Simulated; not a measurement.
# Preparing YOF (P4/nmm) as a host crystal

Aim: the runs on the perfect crystal YOF (P4/nmm) that a defect calculation needs first.

Main program and level: unnamed code; plane-wave PAW DFT, LDA; single point of the host's primitive cell on a dense mesh, in the first sound run; inputs show where later runs differ.

## Step 1: Set-up

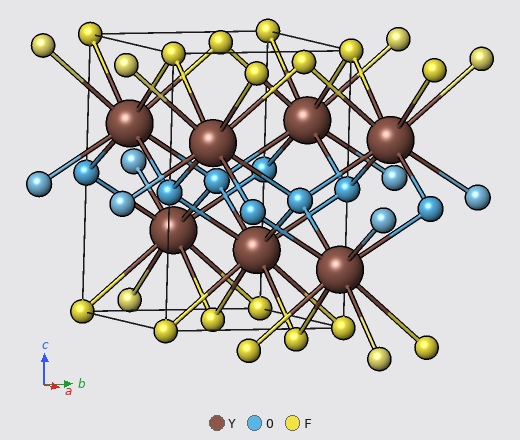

The starting structure, seen slightly off an axis (yttrium brown, oxygen blue, fluorine yellow). 2×1×1 cells are drawn. Some periodic images of atoms are drawn too.

## Step 2: Primitive cell on a dense mesh

A dense mesh gives the host's converged energy, against which the supercell's sampling is tested.

Input file dense/input.yaml:

```yaml
crystal:
  lattice:
    - [3.7707265118, 0.0, 0.0]
    - [0.0, 3.7707265118, 0.0]
    - [0.0, 0.0, 5.3553277103]
  atoms:
    - { symbol: "Y", position: [0.5, 0.0, 0.7131673423] }
    - { symbol: "Y", position: [0.0, 0.5, 0.2868326577] }
    - { symbol: O, position: [0.0, 0.0, 0.5] }
    - { symbol: O, position: [0.5, 0.5, 0.5] }
    - { symbol: F, position: [0.5, 0.5, 0.0] }
    - { symbol: F, position: [0.0, 0.0, 0.0] }
basis:
  ecutwfc: 420
  xc_grid: 2
hamiltonian:
  xc: lda
kpoints:
  mp_grid: { grid: [7, 7, 5] }
scf:
  occupations: { method: fermi_dirac, width: 0.01 }
  max_iter: 80
```

Command:

```bash
$ dft run input.yaml --threads 4 --pin off --max-ram 7536MiB --backend cpu --events-out ev --progress --plain --runs-dir out
```

Numbers of over 12 decimals in the logs are rounded to 6 here.

Log:

```text
Engine: dft, x86_64-unknown-linux-gnu
Pseudopotentials: kind: paw
Pseudopotential: Y, paw, valence charge 11, recommended cutoff 420 eV (normal), Y.paw
Pseudopotential: O, paw, valence charge 6, recommended cutoff 420 eV (normal), O.paw
Pseudopotential: F, paw, valence charge 7, recommended cutoff 420 eV (normal), F.paw
Functional definition: SPW92
  exchange = slater_x
  correlation = pw_c
Crystal: 6 atoms, lattice volume = 76.144 Å³
Basis set: ecut = 420 eV, 1465 PW (Γ), exchange–correlation on 54×54×72 points (8 copies of the dense FFT grid, shifted against one another)
Bands: 30, of which v1, the nominal top of the filled ones, is band 24 counted from 1 (23 counted from 0)
Symmetry: 16 space group operations
Space group: P4/nmm (ITA 129), of the structure as read, at distance tolerance 4.2e-5 Å
k-points: 30 of 245
Non-local potential: Y, projectors of the file, l = 0: 3, l = 1: 2, l = 2: 2, l = 3: 1
Non-local potential: O, projectors of the file, l = 0: 2, l = 1: 2, l = 2: 1
Non-local potential: F, projectors of the file, l = 0: 2, l = 1: 2, l = 2: 1
PAW form: soft (Blöchl's): semilocal exchange-correlation on the pseudo side does not see the compensation charge
PAW frozen core: Y, regenerated for the run's functional, and the local potential with it (the file was generated under x = pbe(κ = 0.804, μ = 0.219515), c = pbe(β = 0.066725))
PAW frozen core: O, regenerated for the run's functional, and the local potential with it (the file was generated under x = pbe(κ = 0.804, μ = 0.219515), c = pbe(β = 0.066725))
PAW frozen core: F, regenerated for the run's functional, and the local potential with it (the file was generated under x = pbe(κ = 0.804, μ = 0.219515), c = pbe(β = 0.066725))
PAW one-centre angular grid: Y, 590 points (default); XC on 64 Gauss nodes
PAW one-centre angular grid: O, 110 points (default); XC on 64 Gauss nodes
PAW one-centre angular grid: F, 110 points (default); XC on 64 Gauss nodes
Initial density: superposition of atomic densities (neutral atoms: chi_scale 0, normalization atom), corrected by the library's trained network
Initial wavefunctions: pseudopotential atomic-orbital guess
Functional: x = slater, c = lda
SCF iter   1: F=—  HF=-10202.544266 eV  |F-HF|=—  |Δ(HF+E_count)|=         —  Δρ=1.91e-2  dr2=2.25e-1  ethr=1.77e-3  ⟨swp⟩=5.6  Hψ=3802  notcnv=0
preconditioner: auto → Resta (q_TF=auto, 2.526 Å⁻¹)  ε∞=3.8  [insulator: Δε(μ)=4.827 eV  Ē_g=16.865 eV  σ=0.010 eV  W_gap=1.00  n_scr=20 (ndim 8)  ℏωp=28.2 eV  f_vac=0.059  D(μ)=0.00/eV (n_scr^D=0)  ε∞_Penn≈3.8]
SCF iter   2: F=—  HF=-10202.487732 eV  |F-HF|=—  |Δ(HF+E_count)|=   5.65e-2  Δρ=5.62e-3  dr2=7.85e-3  ethr=4.69e-4  ⟨swp⟩=2.0  Hψ=1634  notcnv=0  defer=37
SCF iter   3: F=—  HF=-10202.485820 eV  |F-HF|=—  |Δ(HF+E_count)|=   1.91e-3  Δρ=2.38e-3  dr2=1.98e-3  ethr=1.64e-5  ⟨swp⟩=2.0  Hψ=1415  notcnv=0  defer=10
automatic band count: iteration 3 solves 29 bands in place of 30: the levels show a gap, and the empty bands left out lie too high to hold charge; the band table lists the bands solved (type scf.n_extra_bands for more)
SCF iter   4: F=—  HF=-10202.485447 eV  |F-HF|=—  |Δ(HF+E_count)|=   3.73e-4  Δρ=1.01e-3  dr2=5.11e-4  ethr=4.13e-6  ⟨swp⟩=2.1  Hψ=1202  notcnv=0  defer=10
SCF iter   5: F=—  HF=-10202.485317 eV  |F-HF|=—  |Δ(HF+E_count)|=   1.29e-4  Δρ=1.42e-4  dr2=1.75e-5  ethr=1.06e-6  ⟨swp⟩=2.0  Hψ=1282  notcnv=0  defer=10
SCF iter   6: F=—  HF=-10202.485320 eV  |F-HF|=—  |Δ(HF+E_count)|=   2.64e-6  Δρ=3.98e-5  dr2=1.12e-6  ethr=3.65e-8  ⟨swp⟩=2.3  Hψ=1461  notcnv=0  defer=10
SCF iter   7: F=-10202.485320 eV  HF=-10202.485320 eV  |F-HF|=1.45e-8  |Δ(HF+E_count)|=   1.16e-7  Δρ=6.20e-6  dr2=2.24e-8  ethr=2.08e-10  ⟨swp⟩=3.0  Hψ=2055  notcnv=0
SCF 1 converged in 7 iterations: F = -10202.485320 eV  dr2 = 2.24e-8
  greatest PAW one-centre occupation: 0.993 electrons in one spin orbital (limit 2), on the Y atom at site 1 (counted from 0), in its partial waves of l = 0
SCF converged after 7 iterations
Free energy (F): -10202.485320 eV
Harris-Foulkes:  -10202.485320 eV  (|F-HF|=1.45e-8)
Internal energy: -10202.485320 eV  (E = F + TS)
E sigma→0 (E₀):  -10202.485320 eV
Fermi energy:    11.129801 eV
--- Per-component energies (eV) ---
  E_band       = -199.019154
  E_kinetic    = 1379.751105
  E_local      = -2710.929194  (includes V_loc(G=0)·N_el)
  E_nonlocal   = 358.813322
  E_hartree    = 944.207405
  E_xc         = -650.457750
  E_vxc        = -793.409765  (∫ρ·V_xc dr)
  E_paw        = -6118.775067  (= ΣΔE_a)
  E_vpaw       = -321.669442  (= ΣTr[D̂ρ^β])
  E_aug_tail   = 0.009203  (compensation charges beyond the density's cutoff)
  E_ewald      = -3406.183863
  E_core_change = 1.079518  (= ΣΔE_core)
  E_smearing   = -0.000000  (= −TS)
  E_closure    = 0.000000  (closes the sum)
  Σ components = -10202.485320   (vs F -10202.485320, Δ=0.00e0)
```

Run time: 0.65 s. Hardware: 4 threads of Intel Xeon Platinum 8488C (Sapphire Rapids), shared host; peak memory 0.41 GiB; 2.1 s of CPU time.

In the SCF lines HF is the Harris–Foulkes energy and dr2 the Hartree energy of the density residual, in eV; the loop may stop once dr2 is under the threshold and the program's other checks hold. Hψ counts applications of the Hamiltonian.

## Step 3: Self-consistent run

This step: plane-wave PAW DFT, LDA; single point of the defect-free supercell, a test of its k-points.

System of this step: YOF (P4/nmm). The cell holds 48 atoms: 16 Y, 16 O and 16 F. Its edges and angles: a = 7.541 Å, b = 7.541 Å, c = 10.711 Å, α = 90.0°, β = 90.0°, γ = 90.0°.

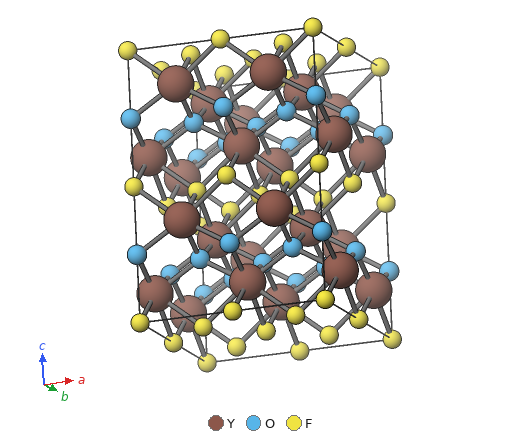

The cell of this step (yttrium brown, oxygen blue, fluorine yellow). Some periodic images of atoms are drawn too.

Input file pristine.sampling/input.yaml:

```yaml
crystal:
  lattice:
    - [7.5414530236, 0.0, 0.0]
    - [0.0, 7.5414530236, 0.0]
    - [0.0, 0.0, 10.7106554206]
  atoms:
    - { symbol: "Y", position: [0.25, 0.0, 0.3565836712] }
    - { symbol: "Y", position: [0.0, 0.25, 0.1434163288] }
    - { symbol: O, position: [0.0, 0.0, 0.25] }
    - { symbol: O, position: [0.25, 0.25, 0.25] }
    - { symbol: F, position: [0.25, 0.25, 0.0] }
    - { symbol: F, position: [0.0, 0.0, 0.0] }
    - { symbol: "Y", position: [0.25, 0.0, 0.8565836712] }
    - { symbol: "Y", position: [0.0, 0.25, 0.6434163288] }
    - { symbol: O, position: [0.0, 0.0, 0.75] }
    - { symbol: O, position: [0.25, 0.25, 0.75] }
    - { symbol: F, position: [0.25, 0.25, 0.5] }
    - { symbol: F, position: [0.0, 0.0, 0.5] }
    - { symbol: "Y", position: [0.25, 0.5, 0.3565836712] }
    - { symbol: "Y", position: [0.0, 0.75, 0.1434163288] }
    - { symbol: O, position: [0.0, 0.5, 0.25] }
    - { symbol: O, position: [0.25, 0.75, 0.25] }
    - { symbol: F, position: [0.25, 0.75, 0.0] }
    - { symbol: F, position: [0.0, 0.5, 0.0] }
    - { symbol: "Y", position: [0.25, 0.5, 0.8565836712] }
    - { symbol: "Y", position: [0.0, 0.75, 0.6434163288] }
    - { symbol: O, position: [0.0, 0.5, 0.75] }
    - { symbol: O, position: [0.25, 0.75, 0.75] }
    - { symbol: F, position: [0.25, 0.75, 0.5] }
    - { symbol: F, position: [0.0, 0.5, 0.5] }
    - { symbol: "Y", position: [0.75, 0.0, 0.3565836712] }
    - { symbol: "Y", position: [0.5, 0.25, 0.1434163288] }
    - { symbol: O, position: [0.5, 0.0, 0.25] }
    - { symbol: O, position: [0.75, 0.25, 0.25] }
    - { symbol: F, position: [0.75, 0.25, 0.0] }
    - { symbol: F, position: [0.5, 0.0, 0.0] }
    - { symbol: "Y", position: [0.75, 0.0, 0.8565836712] }
    - { symbol: "Y", position: [0.5, 0.25, 0.6434163288] }
    - { symbol: O, position: [0.5, 0.0, 0.75] }
    - { symbol: O, position: [0.75, 0.25, 0.75] }
    - { symbol: F, position: [0.75, 0.25, 0.5] }
    - { symbol: F, position: [0.5, 0.0, 0.5] }
    - { symbol: "Y", position: [0.75, 0.5, 0.3565836712] }
    - { symbol: "Y", position: [0.5, 0.75, 0.1434163288] }
    - { symbol: O, position: [0.5, 0.5, 0.25] }
    - { symbol: O, position: [0.75, 0.75, 0.25] }
    - { symbol: F, position: [0.75, 0.75, 0.0] }
    - { symbol: F, position: [0.5, 0.5, 0.0] }
    - { symbol: "Y", position: [0.75, 0.5, 0.8565836712] }
    - { symbol: "Y", position: [0.5, 0.75, 0.6434163288] }
    - { symbol: O, position: [0.5, 0.5, 0.75] }
    - { symbol: O, position: [0.75, 0.75, 0.75] }
    - { symbol: F, position: [0.75, 0.75, 0.5] }
    - { symbol: F, position: [0.5, 0.5, 0.5] }
basis:
  ecutwfc: 420
  xc_grid: 2
hamiltonian:
  xc: lda
kpoints:
  mp_grid: { grid: [1, 1, 1] }
scf:
  occupations: { method: fermi_dirac, width: 0.01 }
  max_iter: 80
```

Log:

```text
[...]
Crystal: 48 atoms, lattice volume = 609.153 Å³
Basis set: ecut = 420 eV, 11907 PW (Γ), exchange–correlation on 108×108×144 points (8 copies of the dense FFT grid, shifted against one another)
Bands: 240, of which v1, the nominal top of the filled ones, is band 192 counted from 1 (191 counted from 0)
Symmetry: 128 space group operations
[...]
k-points: 1
[...]
SCF iter   1: F=—  HF=-81618.454445 eV  |F-HF|=—  |Δ(HF+E_count)|=         —  Δρ=1.67e-2  dr2=1.27e0  ethr=1.77e-3  ⟨swp⟩=6.0  Hψ=920  notcnv=0  defer=8
[...]
SCF iter   7: F=-81618.112157 eV  HF=-81618.112157 eV  |F-HF|=9.37e-8  |Δ(HF+E_count)|=   1.23e-6  Δρ=4.67e-6  dr2=1.50e-7  ethr=1.59e-10  ⟨swp⟩=3.0  Hψ=480  notcnv=0
SCF 1 converged in 7 iterations: F = -81618.112157 eV  dr2 = 1.50e-7
[...]
SCF converged after 7 iterations
Free energy (F): -81618.112157 eV
[...]
Internal energy: -81618.112157 eV  (E = F + TS)
E sigma→0 (E₀):  -81618.112157 eV
Fermi energy:    11.100505 eV
[...]
```

The job ended after 1.5 s (4 threads; peak memory 0.75 GiB; 4.9 s of CPU time).

Numbers from this step:

```yaml
energy_over_dense_mesh: 0.03688 eV/atom
```

## Step 4: Defect free supercell relaxed from its symmetric sites

This cell, the one that will hold the defects, is built from the relaxed host. Its coarser k-points can move the atoms a little, so it is relaxed from the symmetric sites, as the reference for the test of stability.

This step: plane-wave PAW DFT, LDA; relaxation of the defect-free supercell from its symmetric sites.

pristine.symmetric/input.yaml, as its differences from pristine.sampling/input.yaml of step 3:

```diff
@@ -64 +64,12 @@
   max_iter: 80
+output:
+  forces: true
+relax:
+  f_tol: 0.01
+  max_steps: 60
+  escape_saddle: false
+checkpoint:
+  write: "../pristine.symmetric.run"
+  compress: false
+  write_wavefunctions: false
+  write_every: 100000
```

Log:

```text
[... repeated set-up lines and file paths are left out, and long positions are rounded to six places ...]
[...]
Crystal: 48 atoms, lattice volume = 609.153 Å³
Basis set: ecut = 420 eV, 11907 PW (Γ), exchange–correlation on 108×108×144 points (8 copies of the dense FFT grid, shifted against one another)
Bands: 240, of which v1, the nominal top of the filled ones, is band 192 counted from 1 (191 counted from 0)
Symmetry: 128 space group operations
[...]
k-points: 1
[...]
SCF iter   1: F=—  HF=-81618.454442 eV  |F-HF|=—  |Δ(HF+E_count)|=         —  Δρ=1.67e-2  dr2=1.27e0  ethr=1.77e-3  ⟨swp⟩=6.0  Hψ=920  notcnv=0  defer=8
[...]
SCF iter   7: F=-81618.112157 eV  HF=-81618.112157 eV  |F-HF|=8.54e-8  |Δ(HF+E_count)|=   1.42e-6  Δρ=4.81e-6  dr2=1.51e-7  ethr=6.51e-10  ⟨swp⟩=3.0  Hψ=628  notcnv=0
SCF 1 converged in 7 iterations: F = -81618.112157 eV  dr2 = 1.51e-7
[...]
relax step   1: F+E_penalty+E_count = -81618.11215730 eV  Δ(F+E_penalty+E_count) = +0.000e0 eV  max|allowed force component| = 1.687e-2 eV/Å  Δτ_max = 0.0000 Å  (7 SCF iters, dr2 threshold 2.50e-6 eV, accepted)
[... the SCF cycles and remarks between the steps are left out from here to the last step ...]
relax step   2: F+E_penalty+E_count = -81618.11220929 eV  Δ(F+E_penalty+E_count) = -5.199e-5 eV  max|allowed force component| = 1.010e-2 eV/Å  Δτ_max = 0.0010 Å  (5 SCF iters, accepted)
SCF iter   1: F=—  HF=-81618.113143 eV  |F-HF|=—  |Δ(HF+E_count)|=         —  Δρ=5.40e-5  dr2=1.47e-5  ethr=3.85e-8  ⟨swp⟩=2.0  Hψ=394  notcnv=0  defer=41
[...]
SCF iter   4: F=-81618.112238 eV  HF=-81618.112238 eV  |F-HF|=9.46e-10  |Δ(HF+E_count)|=   6.18e-8  Δρ=2.10e-6  dr2=1.83e-8  ethr=2.60e-11  ⟨swp⟩=4.0  Hψ=720  notcnv=0
SCF 3 converged in 4 iterations: F = -81618.112238 eV  dr2 = 1.83e-8
relax step   3: F+E_penalty+E_count = -81618.11223834 eV  Δ(F+E_penalty+E_count) = -2.905e-5 eV  max|allowed force component| = 1.760e-5 eV/Å  Δτ_max = 0.0004 Å  (4 SCF iters, accepted)
SCF converged after 4 iterations
Free energy (F): -81618.112238 eV
[...]
Internal energy: -81618.112238 eV  (E = F + TS)
E sigma→0 (E₀):  -81618.112238 eV
Fermi energy:    11.102797 eV
[...]
--- Forces (eV/Å), atoms counted from 1 ---
  atom   1  Y     -0.00000000     0.00000000     0.00001760
  atom   2  Y     -0.00000000     0.00000000    -0.00001760
  atom   3  O      0.00000000    -0.00000000    -0.00000000
  atom   4  O     -0.00000000     0.00000000     0.00000000
  atom   5  F     -0.00000000    -0.00000000     0.00000000
  atom   6  F      0.00000000     0.00000000     0.00000000
  atom   7  Y     -0.00000000     0.00000000     0.00001760
  atom   8  Y     -0.00000000     0.00000000    -0.00001760
  atom   9  O      0.00000000     0.00000000     0.00000000
  atom  10  O      0.00000000     0.00000000     0.00000000
  atom  11  F     -0.00000000    -0.00000000    -0.00000000
  atom  12  F      0.00000000     0.00000000    -0.00000000
  atom  13  Y     -0.00000000     0.00000000     0.00001760
  atom  14  Y     -0.00000000    -0.00000000    -0.00001760
  atom  15  O      0.00000000     0.00000000     0.00000000
  atom  16  O      0.00000000     0.00000000    -0.00000000
  atom  17  F     -0.00000000    -0.00000000     0.00000000
  atom  18  F     -0.00000000     0.00000000     0.00000000
  atom  19  Y     -0.00000000     0.00000000     0.00001760
  atom  20  Y     -0.00000000     0.00000000    -0.00001760
  atom  21  O      0.00000000    -0.00000000     0.00000000
  atom  22  O      0.00000000    -0.00000000    -0.00000000
  atom  23  F     -0.00000000    -0.00000000    -0.00000000
  atom  24  F     -0.00000000     0.00000000    -0.00000000
  atom  25  Y     -0.00000000     0.00000000     0.00001760
  atom  26  Y     -0.00000000    -0.00000000    -0.00001760
  atom  27  O      0.00000000    -0.00000000     0.00000000
  atom  28  O      0.00000000     0.00000000     0.00000000
  atom  29  F     -0.00000000    -0.00000000     0.00000000
  atom  30  F     -0.00000000    -0.00000000     0.00000000
  atom  31  Y     -0.00000000     0.00000000     0.00001760
  atom  32  Y     -0.00000000    -0.00000000    -0.00001760
  atom  33  O      0.00000000    -0.00000000    -0.00000000
  atom  34  O     -0.00000000     0.00000000    -0.00000000
  atom  35  F     -0.00000000    -0.00000000    -0.00000000
  atom  36  F     -0.00000000    -0.00000000     0.00000000
  atom  37  Y     -0.00000000     0.00000000     0.00001760
  atom  38  Y     -0.00000000    -0.00000000    -0.00001760
  atom  39  O      0.00000000     0.00000000     0.00000000
  atom  40  O      0.00000000     0.00000000    -0.00000000
  atom  41  F     -0.00000000    -0.00000000     0.00000000
  atom  42  F     -0.00000000    -0.00000000     0.00000000
  atom  43  Y     -0.00000000     0.00000000     0.00001760
  atom  44  Y     -0.00000000    -0.00000000    -0.00001760
  atom  45  O      0.00000000     0.00000000    -0.00000000
  atom  46  O      0.00000000     0.00000000     0.00000000
  atom  47  F     -0.00000000    -0.00000000     0.00000000
  atom  48  F     -0.00000000     0.00000000     0.00000000
  max |Σ_I F_I| component: 1.03e-23 eV/Å
--- Relaxed structure (3 steps of the walk, 3 accepted, 0 SCFs on fresh bases) ---
  F+E_penalty+E_count = -81618.11223834 eV   max|allowed force component| = 1.760e-5 eV/Å
  atoms:
    - { symbol: Y, position: [0.250000, 0, 0.356640] }
    - { symbol: Y, position: [0, 0.250000, 0.143360] }
    - { symbol: O, position: [0, 0, 0.250000] }
    - { symbol: O, position: [0.250000, 0.250000, 0.250000] }
    - { symbol: F, position: [0.250000, 0.250000, 0] }
    - { symbol: F, position: [0, 0, 0] }
    - { symbol: Y, position: [0.250000, 0, 0.856640] }
    - { symbol: Y, position: [0, 0.250000, 0.643360] }
    - { symbol: O, position: [0, 0, 0.75] }
    - { symbol: O, position: [0.250000, 0.250000, 0.75] }
    - { symbol: F, position: [0.250000, 0.250000, 0.500000] }
    - { symbol: F, position: [0, 0, 0.500000] }
    - { symbol: Y, position: [0.250000, 0.500000, 0.356640] }
    - { symbol: Y, position: [0, 0.750000, 0.143360] }
    - { symbol: O, position: [0, 0.500000, 0.250000] }
    - { symbol: O, position: [0.250000, 0.750000, 0.250000] }
    - { symbol: F, position: [0.250000, 0.750000, 0] }
    - { symbol: F, position: [0, 0.500000, 0] }
    - { symbol: Y, position: [0.250000, 0.500000, 0.856640] }
    - { symbol: Y, position: [0, 0.750000, 0.643360] }
    - { symbol: O, position: [0, 0.500000, 0.75] }
    - { symbol: O, position: [0.250000, 0.750000, 0.75] }
    - { symbol: F, position: [0.250000, 0.750000, 0.500000] }
    - { symbol: F, position: [0, 0.500000, 0.500000] }
    - { symbol: Y, position: [0.750000, 0, 0.356640] }
    - { symbol: Y, position: [0.500000, 0.250000, 0.143360] }
    - { symbol: O, position: [0.500000, 0, 0.250000] }
    - { symbol: O, position: [0.750000, 0.250000, 0.250000] }
    - { symbol: F, position: [0.750000, 0.250000, 0] }
    - { symbol: F, position: [0.500000, 0, 0] }
    - { symbol: Y, position: [0.750000, 0, 0.856640] }
    - { symbol: Y, position: [0.500000, 0.250000, 0.643360] }
    - { symbol: O, position: [0.500000, 0, 0.75] }
    - { symbol: O, position: [0.750000, 0.250000, 0.75] }
    - { symbol: F, position: [0.750000, 0.250000, 0.500000] }
    - { symbol: F, position: [0.500000, 0, 0.500000] }
    - { symbol: Y, position: [0.750000, 0.500000, 0.356640] }
    - { symbol: Y, position: [0.500000, 0.750000, 0.143360] }
    - { symbol: O, position: [0.500000, 0.500000, 0.250000] }
    - { symbol: O, position: [0.750000, 0.750000, 0.250000] }
    - { symbol: F, position: [0.750000, 0.750000, 0] }
    - { symbol: F, position: [0.500000, 0.500000, 0] }
    - { symbol: Y, position: [0.750000, 0.500000, 0.856640] }
    - { symbol: Y, position: [0.500000, 0.750000, 0.643360] }
    - { symbol: O, position: [0.500000, 0.500000, 0.75] }
    - { symbol: O, position: [0.750000, 0.750000, 0.75] }
    - { symbol: F, position: [0.750000, 0.750000, 0.500000] }
    - { symbol: F, position: [0.500000, 0.500000, 0.500000] }
```

Wall time 4 s (4 threads); peak memory 0.79 GiB; 13 s of CPU time.

No atom moved by 0.005 Å in the relaxation.

[end of part 1 of 2]

[Logs are printed without paths, hosts, clocks, repeated set-up lines and the standing remarks that a program may print on its own settings, such as how far it seeks lower states.]

[Hosts, paths, dates, database ids (printed as entryN), source tags and the programs' standing remarks are cut or masked in the printed files.]

[Runs of the host that timed out are not shown.]

[For some hosts the program warned that the k-mesh of the response run may be too coarse for force constants and the static dielectric constant; such warnings are not always shown.]
